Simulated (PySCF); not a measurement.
**NH3 (ammonia): B2PLYP/6-31G**

What is the vertical ionisation energy of NH3 (ammonia) at B2PLYP/6-31G? Input form: a Python script.

The results are computed with PySCF 2.14.0.

5 further runs of the same task are left out: 5 set aside as unsound or not needed.

**Experimental background.**

NIST CCCBDB quotes, for the gas: vertical ionisation energy 10.82 eV.

The runs below are set against these values where they give the same quantity.

### Step 1. The structure to begin with

NH3 has 4 atoms, charge 0, and is taken as a singlet. SMILES: `N`. The coordinates come from a PBE0-D4/def2-TZVP relaxation.

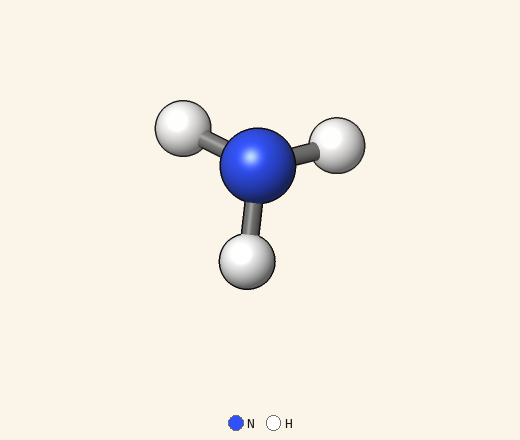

Viewed from a chosen angle; nitrogen blue, hydrogen white.

### Step 2. The energy at B2PLYP/6-31G

The input, run.py:

```python
from pyscf import gto, dft, mp

system = gto.Mole()
system.atom = 'N -0.069910 0.249470 0.110930; H 0.490470 -0.301820 0.749180; H -0.887480 -0.301940 -0.118910; H 0.466920 0.354280 -0.741200'
system.max_memory = 1860
system.basis = '6-31g'
system.verbose = 3
system.build()

calc0 = dft.RKS(system, xc='0.53*HF + 0.47*B88, 0.73*LYP')
calc0.grids.level = 5
calc0.conv_tol = 1e-10
calc0.kernel()
if not calc0.converged:
    calc0 = calc0.newton().run(calc0.mo_coeff, calc0.mo_occ)

pt = mp.MP2(calc0, frozen=1).run()
etot = calc0.e_tot + 0.27 * pt.e_corr
print('PT2 part  %.8f' % (0.27 * pt.e_corr))
print(f'total energy: {etot:.8f} hartree')
```

Started as:

```
$ OMP_NUM_THREADS=1 python run.py
```

Log:

```text
converged SCF energy = -56.402182169696
E(RMP2) = -56.5444596698404  E_corr = -0.142277500144387
E(SCS-RMP2) = -56.547715603156  E_corr = -0.145533433459915
PT2 part  -0.03841493
total energy: -56.44059709 hartree
```

It took 1.6 s on 1 thread of Arm Neoverse V1, shared host; peak memory 0.17 GiB.

### Step 3. The doublet cation at the same level

The input, run.py:

```python
from pyscf import gto, dft, mp

mol = gto.M(
    atom='''
N     -0.069910     0.249470     0.110930
H      0.490470    -0.301820     0.749180
H     -0.887480    -0.301940    -0.118910
H      0.466920     0.354280    -0.741200
''',
    spin=1,
    verbose=4,
    charge=1,
    basis='6-31g',
    max_memory=1860,
)

myscf = dft.UKS(mol, xc='0.53*HF + 0.47*B88, 0.73*LYP')
myscf.conv_tol = 1e-10
myscf.grids.level = 5
myscf.kernel()
if not myscf.converged:
    myscf = myscf.newton().run(myscf.mo_coeff, myscf.mo_occ)

pt = mp.MP2(myscf, frozen=1).run()
etot = myscf.e_tot + 0.27 * pt.e_corr
print('PT2 part  %.8f' % (0.27 * pt.e_corr))
print('E = %.10f Eh' % etot)
```

Started as:

```
$ OMP_NUM_THREADS=1 python run.py
```

Log:

```text
PySCF version 2.14.0

[INPUT] num. atoms = 4
[INPUT] num. electrons = 9
[INPUT] charge = 1
[INPUT] spin (= nelec alpha-beta = 2S) = 1
[INPUT] symmetry False subgroup None
[INPUT] Mole.unit = angstrom
[INPUT] Symbol           X                Y                Z      unit          X                Y                Z       unit  Magmom
[INPUT]  1 N     -0.069910000000   0.249470000000   0.110930000000 AA   -0.132110753368   0.471429976295   0.209627318998 Bohr   0.0
[INPUT]  2 H      0.490470000000  -0.301820000000   0.749180000000 AA    0.926853972315  -0.570357138916   1.415745018002 Bohr   0.0
[INPUT]  3 H     -0.887480000000  -0.301940000000  -0.118910000000 AA   -1.677094141029  -0.570583906051  -0.224707333472 Bohr   0.0
[INPUT]  4 H      0.466920000000   0.354280000000  -0.741200000000 AA    0.882350922082   0.669492171411  -1.400665003528 Bohr   0.0

nuclear repulsion = 11.9495390170729
number of shells = 11
number of NR pGTOs = 34
number of NR cGTOs = 15
basis = 6-31g
ecp = {}

[... 36 lines left out ...]
WARN: HOMO -0.326933212284344 >= LUMO -0.326933212284345
[... 38 lines left out ...]
converged SCF energy = -56.0363031188813  <S^2> = 0.7533148  2S+1 = 2.0033121
[... 1 line left out ...]
******** <class 'pyscf.mp.ump2.UMP2'> ********
nocc = (np.int64(4), np.int64(3)), nmo = (14, 14)
frozen orbitals 1
E(UMP2) = -56.14278553838  E_corr = -0.106482419498728
E(SCS-UMP2) = -56.1468990203956  E_corr = -0.110595901514296
E_corr(same-spin) = -0.0198265406355899
E_corr(oppo-spin) = -0.0866558788631381
PT2 part  -0.02875025
E = -56.0650533721 Eh
```

Run time: 2.5 s. Hardware: 1 thread of Arm Neoverse V1, shared host; peak memory 0.18 GiB.

### Step 4. Results

At B2PLYP/6-31G, 1 core orbital frozen:

| quantity | value |
| --- | --- |
| singlet NH3: total energy | -56.44060 Eh |
| singlet NH3: dipole moment (SCF part) | 2.25 D |
| singlet NH3: HOMO energy (SCF part's orbitals) | -8.47 eV |
| singlet NH3: LUMO energy (SCF part's orbitals) | 3.60 eV |
| singlet NH3: HOMO–LUMO gap (SCF part's orbitals) | 12.07 eV |
| doublet cation: total energy | -56.06505 Eh |
| doublet cation: HOMO energy (SCF part's orbitals) (highest over α and β) | -22.99 eV |
| doublet cation: LUMO energy (SCF part's orbitals) (lowest over α and β) | -11.48 eV |
| doublet cation: ⟨S²⟩ | 0.753 |
| vertical ionisation energy (to the doublet cation) | 10.219 eV |

What this shows: Removing an electron at fixed nuclei costs 10.22 eV (986 kJ/mol). The negative HOMO energy of the first species, 8.47 eV, lies 1.75 eV below that difference. The measured vertical value is 10.82 eV (NIST CCCBDB): this level is 0.60 eV (6 %) too low. Mulliken charges (doublet cation) run from -0.38 on N1 to +0.46 on H2; they depend strongly on the basis.
